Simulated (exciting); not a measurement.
# ZrO2: the Zr L₃ edge from the Bethe–Salpeter equation, part 2 of 3

Aim: the Zr L₃ absorption edge of ZrO2 with the electron–hole interaction treated explicitly, and what each term of the kernel does.

exciting sodium; X-ray absorption, core-level Bethe-Salpeter equation, exchange and statically screened direct term, Tamm-Dancoff, all-electron LAPW+lo PBE.

So far. Step 3 (A richer basis for the empty states): Against the first ground state the total energy moves by -8 meV an atom and the gap by 0.00 eV.

### 4. Screening, kernels and BSE for Zr atom 1

The absorber has 4 O at 2.08 Å and 4 O at 2.37 Å (distorted cubic, site symmetry -4m2).

Contents of input.xml:

```
<input>
  <title>ZrO2</title>
  <structure speciespath="." autormt="false" epslat="1.0e-5">
    <crystal>
      <basevect>6.7956441155 0.0000000000 0.0000000000</basevect>
      <basevect>0.0000000000 6.7956441155 0.0000000000</basevect>
      <basevect>0.0000000000 0.0000000000 9.7831121454</basevect>
    </crystal>
    <species speciesfile="Zr.xml" rmt="2.213">
      <atom coord="0.5000000000 0.5000000000 0.5000000000"/>
      <atom coord="0.0000000000 0.0000000000 0.0000000000"/>
    </species>
    <species speciesfile="O.xml" rmt="1.604">
      <atom coord="0.5000000000 0.0000000000 0.7970000000"/>
      <atom coord="0.5000000000 0.0000000000 0.2970000000"/>
      <atom coord="0.0000000000 0.5000000000 0.7030000000"/>
      <atom coord="0.0000000000 0.5000000000 0.2030000000"/>
    </species>
  </structure>
  <groundstate do="skip" xctype="GGA_PBE" ngridk="4 4 3" rgkmax="7" gmaxvr="14" nempty="8" swidth="0.001" maxscl="100" epsengy="1e-5"/>
  <xs xstype="BSE" ngridk="4 4 2" ngridq="4 4 2" vkloff="0.097 0.273 0.493" rgkmax="7" nempty="39" gqmax="3" lmaxapwwf="5" lmaxemat="3" broad="0.02903" tevout="true">
    <energywindow intv="79.328 80.945" points="439"/>
    <screening screentype="full" nempty="60"/>
    <BSE xas="true" xasspecies="1" xasatom="1" xasedge="L3" bsetype="singlet" nstlxas="1 35"/>
    <qpointset>
      <qpoint>0 0 0</qpoint>
    </qpointset>
    <plan>
      <doonly task="xsgeneigvec"/>
      <doonly task="writepmatxs"/>
      <doonly task="scrgeneigvec"/>
      <doonly task="scrwritepmat"/>
      <doonly task="screen"/>
      <doonly task="scrcoulint"/>
    </plan>
  </xs>
</input>
```

Contents of input.xml for the exchange start (cutoff and plan only):

```
  gqmax="2"
  <plan>
    <doonly task="exccoulint"/>
  </plan>
```

Contents of input.xml for the last start (plan only):

```
  <plan>
    <doonly task="bse"/>
  </plan>
```

Command:

```
> OMP_NUM_THREADS=1 mpirun -n 2 exciting
> OMP_NUM_THREADS=1 mpirun -n 2 exciting
> OMP_NUM_THREADS=2 exciting
```

Numbers of over 12 decimals in the logs are rounded to 6 here.

Output:

```text
| EXCITING SODIUM started for task xsgeneigvec ( 301)                          =
One-shot GS runs for BSE calculations
One-shot GS runs for k+qmt/2 grids
Info(xsgeneigvec): Generating eigenvectors for Q-point      1
Info(xsgeneigvec): Generation of eigenvectors finished
| EXCITING SODIUM started for task writepmatxs ( 320)                          =
Info(writepmatxs): Momentum matrix elements finished
| EXCITING SODIUM started for task scrgeneigvec ( 401)                         =
One-shot GS runs for BSE calculations
One-shot GS runs for k+qmt/2 grids
Info(xsgeneigvec): Generating eigenvectors for Q-point      1
Using screening GS parameters.
Info(xsgeneigvec): Generation of eigenvectors finished
| EXCITING SODIUM started for task scrwritepmat ( 420)                         =
Info(writepmatxs): Momentum matrix elements finished
Info(scrwritepmat): Momentum matrix elements for screening finished
| EXCITING SODIUM started for task screen ( 430)                               =
Info(screenlauncher): Calculating screening for unshifted q-grid.
Info(screenlauncher): Number of q points:      12
Info(screenlauncher): lowest (partially)  unoccupied state:     25
Info(screenlauncher): highest (partially) occupied state  :     24
Info(screenlauncher): number of occupied states considered:   24
Info(screenlauncher): number of unoccupied states considered:   61
Info(screenlauncher): Starting loop over q-points
Info(screenlauncher): Screening for unshifted q-grid finished
Info(screenlauncher): Screening finished
| EXCITING SODIUM started for task scrcoulint ( 440)                           =
Info(scrcoulintlauncher): Setting up screened Coulomb interaction matrix W.
Info(scrcoulintlauncher): Using momentum transfer vectors from list :   1 to  1
Info(scrcoulintlauncher): Calculating screened Coulomb interaction matrix W
Info(scrcoulintlauncher): Momentum transfer list index: iqmt=  1
Info(scrcoulintlauncher): Momentum transfer: vqmtl=   0.000   0.000   0.000
Info(scrcoulintlauncher): Calculating RR block of W
Info(scrcoulint): Inspecting occupations...
Info(setranges_modxs): Number of non-reduced k-points:       32
Info(setranges_modxs): Number of states considered:       64
Info(setranges_modxs): Number of (partially) occupied states:       28
Info(setranges_modxs): Highest (partially) occupied states:       24
Info(setranges_modxs): Number of (partially) unoccupied states:       40
Info(setranges_modxs): Lowest (partially) unoccupied states:       25
Info(scrcoulint): Selecting transitions...
Info(select_transitions): Inspecting transitions in the  band interval:
  lowest occupied state:   7
  highest occupied state:  10
  lowest unoccupied state:  25
  highest unoccupied state:  59
  Opening gap with a scissor of:      0.000/H      0.000/eV
Info(select_transitions): Number of participating transitions:    4480
Info(scrcoulint): Size of file SCCLI will be about     0.154209 GB
Info(scrcoulint): Using q-grid
Info(scrcoulint): Number of reduced q-points:     12
Info(scrcoulint): Number of non-reduced q-points:     32
Info(scrcoulint): Calculating W(G1,G2,qr) fourier coefficients
Info(scrcoulint): Calculating W matrix elements
Info(scrcoulintlauncher): Screened coulomb interaction finished for iqmt=   1
| EXCITING SODIUM started for task exccoulint ( 441)                           =
Info(exccoulintlauncher): Setting up exchange interaction matrix V.
Info(exccoulintlauncher): Using momentum transfer vectors from list :   1 to  1
Info(exccoulintlauncher):Calculating exchange interaction matrix V
Info(exccoulintlauncher): Momentum transfer list index: iqmt=  1
Info(exccoulintlauncher): Momentum transfer: vqmtl=   0.000   0.000   0.000
Info(exccoulintlauncher): Calculating RR block of V
Info(exccoulint): Inspecting occupations...
Info(setranges_modxs): Number of non-reduced k-points:       32
Info(setranges_modxs): Number of states considered:       64
Info(setranges_modxs): Number of (partially) occupied states:       28
Info(setranges_modxs): Highest (partially) occupied states:       24
Info(setranges_modxs): Number of (partially) unoccupied states:       40
Info(setranges_modxs): Lowest (partially) unoccupied states:       25
Info(exccoulint): Selecting transitions...
Info(select_transitions): Inspecting transitions in the  band interval:
  lowest occupied state:   7
  highest occupied state:  10
  lowest unoccupied state:  25
  highest unoccupied state:  59
  Opening gap with a scissor of:      0.000/H      0.000/eV
Info(select_transitions): Number of participating transitions:    4480
Info(exccoulint): Size of file EXCLI will be about     0.154209 GB
Info(exccoulint): Generating plane wave matrix elements for momentum transfer iqmt=   1
  Timing (in seconds)	   :     469.726
Info(exccoulint): Generating V matrix elements
Info(exccoulint): Zeroing Coulomb potential at G+qmt index:  1
Info(exccoulintlauncher): Exchange interaction finished for iqmt=   1
| EXCITING SODIUM started for task bse ( 445)                                  =
Info(bselauncher): Init time:    0.738070
Info(bselauncher): Setting up and diagonalizing BSE Hamiltonian.
Info(bselauncher): Using momentum transfer vectors from list :   1 to  1
Info(bselauncher): Distributing qmt-points over   1 processes.
Info(bselauncher): BSE type: singlet
Info(bselauncher): Momentum transfer list index: iqmt=  1
Info(bselauncher): Momentum transfer: vqmtl=   0.000   0.000   0.000
Info(bse): Inspecting occupations...
Info(setranges_modxs): Number of non-reduced k-points:       32
Info(setranges_modxs): Number of states considered:       64
Info(setranges_modxs): Number of (partially) occupied states:       28
Info(setranges_modxs): Highest (partially) occupied states:       24
Info(setranges_modxs): Number of (partially) unoccupied states:       40
Info(setranges_modxs): Lowest (partially) unoccupied states:       25
Info(select_transitions): Inspecting transitions in the  band interval:
  lowest occupied state:   7
  highest occupied state:  10
  lowest unoccupied state:  25
  highest unoccupied state:  59
  Opening gap with a scissor of:      0.000/H      0.000/eV
Info(select_transitions): Number of participating transitions:    4480
Info(bse): Selecting transitions...
Info(bse):bsegap (eV):  2170.866451
Info(bse): Assembling BSE matrix
  RR/RA blocks of global BSE-Hamiltonian:
  Size of the Hamiltonian:    4480
  Number of k-points:      32
  Distributing matrix to   1 processes
  Local matrix shape   4480 x  4480
Info(bse): max local RAM needed for BSE matrices ~     0.299072 GB
Info(setup_bse_block): Setting up RR part of hamiltonian
Info(setup_bse_block): Singlet spin state
Info(bse): Diagonalizing RR Hamiltonian (TDA)
Info(bse): Invoking Lapack routine ZHEEVR
      4480 eigen solutions found in the interval:
         i1=       1 i2=    4480
Info(bse): Writing excition energies and oscillator strengths to text file.
Info(makespectrum_dist): Making spectrum using formula for coupling with time reversed AR basis.
Info(makespectrum_dist): Using formalism for vanishing momentum transfer.
Info(writederived): Writing quantities derived from the macroscopic dielectric function.
Info(bselauncher): Spectrum finished for iqmt=  1
Info(bselauncher): All done for BSE type singlet
```

The job ended after 21 min (2 MPI ranks of Arm Neoverse V2, shared host).

Wall time by task: xsgeneigvec 17 s, writepmatxs 10 s, scrgeneigvec 16 s, scrwritepmat 5.7 s, screen 4.9 min, scrcoulint 5.8 min, exccoulint 7.9 min, bse 83 s.

The Zr L₃ spectrum of Zr atom 1 (energy from the Kohn–Sham onset, core level to the lowest empty state found on the meshes used, 2170.64 eV; the ground-state mesh sets it, and the shifted mesh has its lowest transition 0.23 eV above it; Im ε scaled to the maximum of the singlet run; cut below the end of the band set):

| E (eV) | isotropic | ε ⊥ c | ε ∥ c |
| --- | --- | --- | --- |
| -9.0 | 0.02 | 0.02 | 0.03 |
| -8.0 | 0.03 | 0.03 | 0.04 |
| -7.0 | 0.05 | 0.05 | 0.05 |
| -6.0 | 0.09 | 0.09 | 0.09 |
| -5.0 | 0.18 | 0.18 | 0.19 |
| -4.0 | 0.53 | 0.52 | 0.55 |
| -3.0 | 0.72 | 0.73 | 0.72 |
| -2.0 | 0.79 | 0.74 | 0.88 |
| -1.0 | 0.81 | 0.85 | 0.73 |
| 0.0 | 0.35 | 0.38 | 0.30 |
| 1.0 | 0.19 | 0.20 | 0.17 |
| 2.0 | 0.12 | 0.12 | 0.11 |
| 3.0 | 0.09 | 0.09 | 0.09 |
| 4.0 | 0.07 | 0.07 | 0.07 |
| 5.0 | 0.05 | 0.05 | 0.05 |
| 6.0 | 0.05 | 0.05 | 0.05 |
| 7.0 | 0.05 | 0.05 | 0.05 |
| 8.0 | 0.04 | 0.04 | 0.05 |
| 9.0 | 0.05 | 0.04 | 0.05 |
| 10.0 | 0.05 | 0.04 | 0.05 |
| 11.0 | 0.05 | 0.04 | 0.05 |
| 12.0 | 0.06 | 0.06 | 0.06 |
| 13.0 | 0.07 | 0.08 | 0.07 |
| 14.0 | 0.08 | 0.08 | 0.07 |
| 15.0 | 0.09 | 0.09 | 0.09 |
| 16.0 | 0.07 | 0.07 | 0.08 |
| 17.0 | 0.07 | 0.06 | 0.07 |
| 18.0 | 0.06 | 0.06 | 0.07 |
| 19.0 | 0.06 | 0.06 | 0.07 |
| 20.0 | 0.07 | 0.06 | 0.07 |
| 21.0 | 0.05 | 0.05 | 0.05 |
| 22.0 | 0.05 | 0.05 | 0.05 |
| 23.0 | 0.05 | 0.04 | 0.05 |

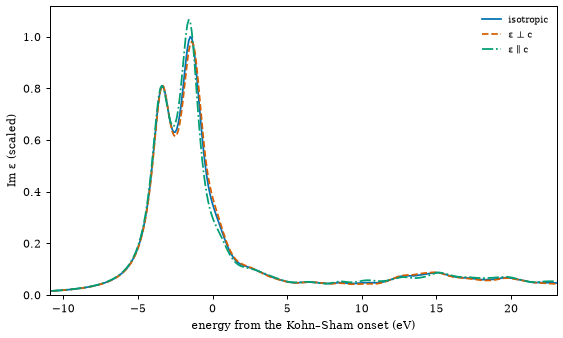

The Zr L₃ edge of Zr atom 1.

Maxima (height): -3.4 eV (0.81), -1.5 eV (1.00) and 15.0 eV (0.09).

The Hamiltonian has 4480 rows. The lowest groups of eigenvalues and the brightest ones, on the scale above (the program counts from the shifted mesh's onset, 0.23 eV higher). Core spinors bring spin-forbidden partners, so dark means forbidden by spin or by symmetry, and the shifted mesh splits states that symmetry would keep together:

| energy (eV) | states within 10 meV | relative strength |
| --- | --- | --- |
| -3.462 | 2 | 0.60 |
| -3.445 | 2 | 0.24 |
| -3.383 | 2 | 0.53 |
| -3.367 | 2 | 0.16 |
| -1.551 | 3 | 1.00 |
| -1.541 | 3 | 0.19 |
| -1.524 | 2 | 0.27 |
| -1.155 | 2 | 0.47 |

### 5. Independent particles

Changes to input.xml since step 4:

```diff
@@ -23,3 +23,3 @@
     <screening screentype="full" nempty="60"/>
-    <BSE xas="true" xasspecies="1" xasatom="1" xasedge="L3" bsetype="singlet" nstlxas="1 35"/>
+    <BSE xas="true" xasspecies="1" xasatom="1" xasedge="L3" bsetype="IP" nstlxas="1 35"/>
     <qpointset>
@@ -28,8 +28,3 @@
     <plan>
-      <doonly task="xsgeneigvec"/>
-      <doonly task="writepmatxs"/>
-      <doonly task="scrgeneigvec"/>
-      <doonly task="scrwritepmat"/>
-      <doonly task="screen"/>
-      <doonly task="scrcoulint"/>
+      <doonly task="bse"/>
     </plan>
```

Command:

```
> OMP_NUM_THREADS=2 exciting
```

Output:

```text
| EXCITING SODIUM started for task bse ( 445)                                  =
Info(bselauncher): Init time:    0.744643
Info(bselauncher): Setting up and diagonalizing BSE Hamiltonian.
Info(bselauncher): Using momentum transfer vectors from list :   1 to  1
Info(bselauncher): Distributing qmt-points over   1 processes.
Info(bselauncher): BSE type: IP
Info(bselauncher): Momentum transfer list index: iqmt=  1
Info(bselauncher): Momentum transfer: vqmtl=   0.000   0.000   0.000
Info(bse): Inspecting occupations...
Info(setranges_modxs): Number of non-reduced k-points:       32
[...]
highest unoccupied state:  59
  Opening gap with a scissor of:      0.000/H      0.000/eV
Info(select_transitions): Number of participating transitions:    4480
Info(bse): Selecting transitions...
Info(bse):bsegap (eV):  2170.866451
Info(bse): IP requested, nothing much to do
Info(bse): Writing excition energies and oscillator strengths to text file.
Info(makespectrum_dist): Making spectrum using formula for coupling with time reversed AR basis.
Info(makespectrum_dist): Using formalism for vanishing momentum transfer.
Info(writederived): Writing quantities derived from the macroscopic dielectric function.
Info(bselauncher): Spectrum finished for iqmt=  1
Info(bselauncher): All done for BSE type IP
```

Run time: 1.5 s. Hardware: 2 threads.

Maxima (height): 1.0 eV (0.62), 4.0 eV (0.60), 16.5 eV (0.12) and 20.9 eV (0.11). Against the singlet run the r.m.s. difference is 108 %. Moving the earlier curve by +4.8 eV leaves 33 %. The highest maximum lies at 1.0 eV (0.62), against -1.5 eV (1.00).

### 6. Exchange alone

Changes to input.xml since step 5:

```diff
@@ -23,3 +23,3 @@
     <screening screentype="full" nempty="60"/>
-    <BSE xas="true" xasspecies="1" xasatom="1" xasedge="L3" bsetype="IP" nstlxas="1 35"/>
+    <BSE xas="true" xasspecies="1" xasatom="1" xasedge="L3" bsetype="RPA" nstlxas="1 35"/>
     <qpointset>
```

Command:

```
> OMP_NUM_THREADS=2 exciting
```

Output:

```text
| EXCITING SODIUM started for task bse ( 445)                                  =
Info(bselauncher): Init time:    0.741384
Info(bselauncher): Setting up and diagonalizing BSE Hamiltonian.
Info(bselauncher): Using momentum transfer vectors from list :   1 to  1
Info(bselauncher): Distributing qmt-points over   1 processes.
Info(bselauncher): BSE type: RPA
Info(bselauncher): Momentum transfer list index: iqmt=  1
Info(bselauncher): Momentum transfer: vqmtl=   0.000   0.000   0.000
Info(bse): Inspecting occupations...
Info(setranges_modxs): Number of non-reduced k-points:       32
[...]
Info(setup_bse_block): Setting up RR part of hamiltonian
Info(setup_bse_block): Using RPA approximation
Info(bse): Diagonalizing RR Hamiltonian (TDA)
Info(bse): Invoking Lapack routine ZHEEVR
      4480 eigen solutions found in the interval:
         i1=       1 i2=    4480
Info(bse): Writing excition energies and oscillator strengths to text file.
Info(makespectrum_dist): Making spectrum using formula for coupling with time reversed AR basis.
Info(makespectrum_dist): Using formalism for vanishing momentum transfer.
Info(writederived): Writing quantities derived from the macroscopic dielectric function.
Info(bselauncher): Spectrum finished for iqmt=  1
Info(bselauncher): All done for BSE type RPA
```

It took 82 s on 2 threads.

Maxima (height): 1.0 eV (0.62), 4.0 eV (0.60), 16.5 eV (0.12) and 20.9 eV (0.11). The spectrum is that of the independent-particle run within 1 %.

### 7. Broadening

Changed against the first singlet run: half width (eV) from 0.79 to 0.2.

Changes to input.xml since step 6:

```diff
@@ -20,6 +20,6 @@
   <groundstate do="skip" xctype="GGA_PBE" ngridk="4 4 3" rgkmax="7" gmaxvr="14" nempty="8" swidth="0.001" maxscl="100" epsengy="1e-5"/>
-  <xs xstype="BSE" ngridk="4 4 2" ngridq="4 4 2" vkloff="0.097 0.273 0.493" rgkmax="7" nempty="39" gqmax="3" lmaxapwwf="5" lmaxemat="3" broad="0.02903" tevout="true">
-    <energywindow intv="79.328 80.945" points="439"/>
+  <xs xstype="BSE" ngridk="4 4 2" ngridq="4 4 2" vkloff="0.097 0.273 0.493" rgkmax="7" nempty="39" gqmax="3" lmaxapwwf="5" lmaxemat="3" broad="0.00735" tevout="true">
+    <energywindow intv="79.328 80.945" points="659"/>
     <screening screentype="full" nempty="60"/>
-    <BSE xas="true" xasspecies="1" xasatom="1" xasedge="L3" bsetype="RPA" nstlxas="1 35"/>
+    <BSE xas="true" xasspecies="1" xasatom="1" xasedge="L3" bsetype="singlet" nstlxas="1 35"/>
     <qpointset>
```

Command:

```
> OMP_NUM_THREADS=2 exciting
```

Output:

```text
| EXCITING SODIUM started for task bse ( 445)                                  =
Info(bselauncher): Init time:    0.743367
Info(bselauncher): Setting up and diagonalizing BSE Hamiltonian.
Info(bselauncher): Using momentum transfer vectors from list :   1 to  1
Info(bselauncher): Distributing qmt-points over   1 processes.
Info(bselauncher): BSE type: singlet
Info(bselauncher): Momentum transfer list index: iqmt=  1
Info(bselauncher): Momentum transfer: vqmtl=   0.000   0.000   0.000
Info(bse): Inspecting occupations...
[...]
Info(setup_bse_block): Setting up RR part of hamiltonian
Info(setup_bse_block): Singlet spin state
Info(bse): Diagonalizing RR Hamiltonian (TDA)
Info(bse): Invoking Lapack routine ZHEEVR
      4480 eigen solutions found in the interval:
         i1=       1 i2=    4480
Info(bse): Writing excition energies and oscillator strengths to text file.
Info(makespectrum_dist): Making spectrum using formula for coupling with time reversed AR basis.
Info(makespectrum_dist): Using formalism for vanishing momentum transfer.
Info(writederived): Writing quantities derived from the macroscopic dielectric function.
Info(bselauncher): Spectrum finished for iqmt=  1
Info(bselauncher): All done for BSE type singlet
```

It took 84 s on 2 threads.

The spectrum differs from the singlet run by 88 % r.m.s. The highest maximum lies at -1.5 eV (2.81), against -1.5 eV (1.00). Only the width of each line changes; the area stays. A table step wider than the lines misses their tops.

| E (eV) | first run | this run |
| --- | --- | --- |
| -9.0 | 0.02 | 0.01 |
| -8.0 | 0.03 | 0.01 |
| -7.0 | 0.05 | 0.01 |
| -6.0 | 0.09 | 0.02 |
| -5.0 | 0.18 | 0.05 |
| -4.0 | 0.53 | 0.31 |
| -3.0 | 0.72 | 0.56 |
| -2.0 | 0.79 | 0.52 |
| -1.0 | 0.81 | 1.06 |
| 0.0 | 0.35 | 0.25 |
| 1.0 | 0.19 | 0.09 |
| 2.0 | 0.12 | 0.06 |
| 3.0 | 0.09 | 0.08 |
| 4.0 | 0.07 | 0.05 |
| 5.0 | 0.05 | 0.03 |
| 6.0 | 0.05 | 0.04 |
| 7.0 | 0.05 | 0.04 |
| 8.0 | 0.04 | 0.02 |
| 9.0 | 0.05 | 0.03 |
| 10.0 | 0.05 | 0.04 |
| 11.0 | 0.05 | 0.03 |
| 12.0 | 0.06 | 0.05 |
| 13.0 | 0.07 | 0.08 |
| 14.0 | 0.08 | 0.09 |
| 15.0 | 0.09 | 0.12 |
| 16.0 | 0.07 | 0.07 |
| 17.0 | 0.07 | 0.07 |
| 18.0 | 0.06 | 0.05 |
| 19.0 | 0.06 | 0.06 |
| 20.0 | 0.07 | 0.08 |
| 21.0 | 0.05 | 0.06 |
| 22.0 | 0.05 | 0.05 |
| 23.0 | 0.05 | 0.05 |

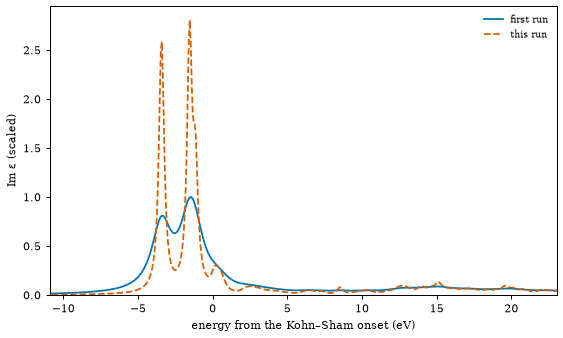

This run beside the first singlet run.

(Part 2 of 3 ends here.)

[Banner, clock and machine lines of the logs are left out without a mark of their own.]

[Logs are printed without paths, hosts, clocks, repeated set-up lines and the standing remarks that a program may print on its own settings, such as how far it seeks lower states.]

[Hosts, paths, dates, database ids (printed as entryN), source tags and the programs' standing remarks are cut or masked in the printed files.]
